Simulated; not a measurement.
# CrClO: parallel and opposed starts

Does CrClO prefer parallel or opposed moments?

Method: PBEsol with U = 2.1 eV on Cr d; plane-wave spin-polarised DFT, collinear, default PAW files, self-consistent single point.

## (1) The starting structure

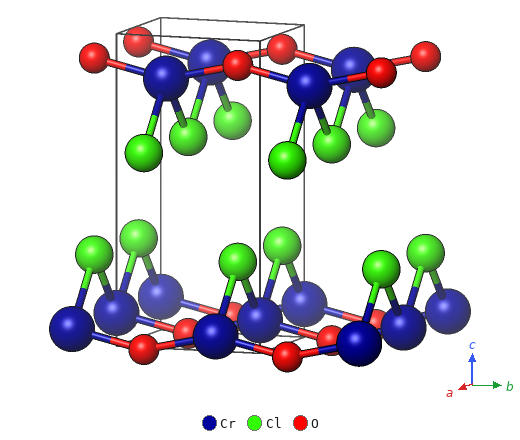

The starting structure, seen slightly off an axis (chromium blue, chlorine green, oxygen red). 2×2×1 cells are drawn. Some periodic images of atoms are drawn too.

## (2) Start 1: ferro ++

A self-consistent run from these starting moments shows which magnetic state they lead to.

All moments start parallel, the simplest order.

File input.yaml:

```yaml
crystal:
  lattice:
    - [3.19007562, 0.0, 0.0]
    - [0.0, 3.86656054, 0.0]
    - [0.0, 0.0, 7.95246044]
  atoms:
    - { symbol: Cr, position: [0.0, 0.0, 0.10604032], spin: 3.0 }
    - { symbol: Cr, position: [0.5, 0.5, 0.89395968], spin: 3.0 }
    - { symbol: Cl, position: [0.0, 0.5, 0.68142194] }
    - { symbol: Cl, position: [0.5, 0.0, 0.31857806] }
    - { symbol: O, position: [0.5, 0.0, 0.9478179] }
    - { symbol: O, position: [0.0, 0.5, 0.0521821] }
magnetization:
  spin_polarized: true
kpoints:
  mp_grid: { grid: [10, 8, 4] }
hamiltonian:
  xc: pbesol
  hubbard:
    sites: [{ species: Cr, l: d, u_eff: 2.1 }]
    projectors: ortho-atomic
scf:
  occupations: { method: fermi_dirac, width: 0.1 }
checkpoint:
  write: ground.run
  compress: false
  write_wavefunctions: false
  write_every: 100000
```

Started as:

```sh
$ dft run input.yaml --threads 4 --pin off --max-ram 8192MiB --backend cpu --events-out ev --progress --plain --runs-dir out
```

Then come: start 2: antiferro +−; start 3: antiferro q=(1/2,1/2,0) +−+−; start 4: antiferro q=(0,1/2,0) +−+−; run 5 (antiferro q=(1/2,0,0) +−+−); energies of the orders; against a Heisenberg model. Settings of the main run: cutoff 420 eV, 10×8×4 k-mesh, Fermi-Dirac occupations, smearing width 0.1 eV, start orbitals atoms, PAW set soft 2.

Q: Predict the largest site moment in that state and net moment a cell in that state.

Of the runs that finished, the ferromagnetic state from the start «ferro ++» lies lowest, with moments up to 2.46 μB, 12 meV a magnetic atom below the next, an antiferromagnetic state. The moments on Cr change by no more than 3 % between the orders, so they keep their size. The couplings rank the orders as the self-consistent runs do; the largest miss is 4.47 meV, on an order at 39.7 meV.

| Quantity | Value |
| --- | --- |
| lowest state found | ferromagnetic (started as ferro ++) |
| largest site moment in that state | 2.46 μB |
| net moment a cell in that state | 6 μB |
| next state | antiferromagnetic, 12.1 meV a magnetic atom higher |

Measured cost of this study's runs, whether or not they are used above (PBEsol+U, spin-polarised, CrClO, cutoff 420 eV), all on 4 threads of Intel Xeon Platinum 8488C (Sapphire Rapids), shared host:

| run | atoms | k-mesh | runs | wall time |
| --- | --- | --- | --- | --- |
| SCF | 6 | 10×8×4 | 2 | 10 to 15 s each |
| SCF | 12 | 6×8×4 | 1 | 45 s |
| SCF | 12 | 10×4×4 | 1 | 13 s |
| SCF | 12 | 5×8×4 | 1 | 33 s |
| SCF, exchange couplings and bands, from a saved state | 6 | 10×8×4 | 1 | 16 min |

Each time is that of one step. Some steps read the files of earlier runs, which need not all be listed here.

[Logs and program files are shortened in this print: banners, set-up blocks, solver, clock and traceback lines can be left out without a mark of their own.]

[Logs are printed without paths, hosts, clocks, repeated set-up lines and the standing remarks that a program may print on its own settings, such as how far it seeks lower states.]

[Hosts, paths, dates, database ids (printed as entryN), source tags and the programs' standing remarks are cut or masked in the printed files.]

[Where a cell is said to come from a database of computed structures, the database is the Materials Project.]
